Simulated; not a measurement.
# Mode Grüneisen parameters of RbBr

RbBr in the cubic space group Fm3̄m, a = 6.668 Å. Phonons computed with LDA by linear response on a 4 × 4 × 4 mesh of wavevectors.

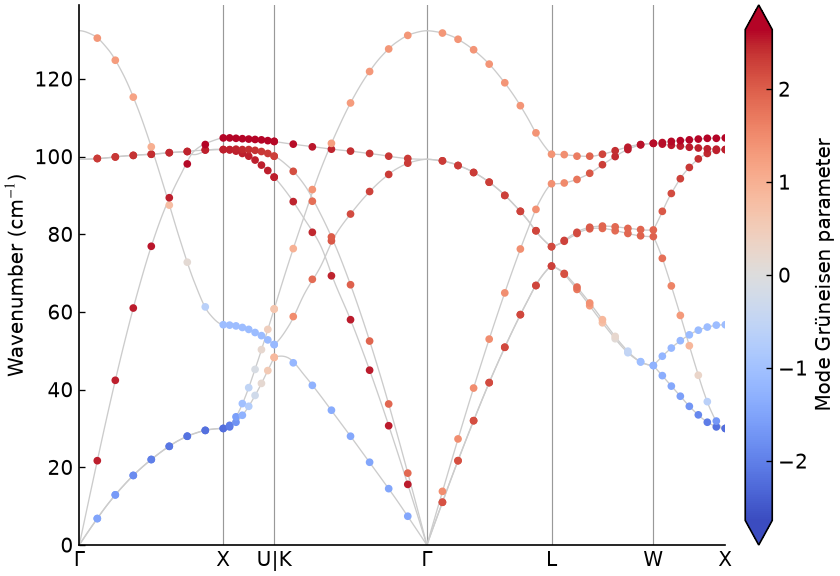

The Grüneisen parameter of a mode, −d ln ω / d ln V, tells how its frequency responds to a change of volume; here it comes from phonons at 98.5 and 101.5 % of the volume. Apart from Γ itself it runs on this path from −2.21 (at X, 30.0 cm⁻¹) to 2.65 (at X, 105 cm⁻¹). 24 % of the points are negative: these modes stiffen as the crystal expands, and where they dominate, at low temperature, they can make it contract on heating.

Cost of the run (DFPT phonons, LDA, RbBr, 2 atoms, k-mesh 8×8×8, cutoff 420 eV, q-mesh 4×4×4): 90 s of wall time on 4 threads of Arm Neoverse V1, shared host.
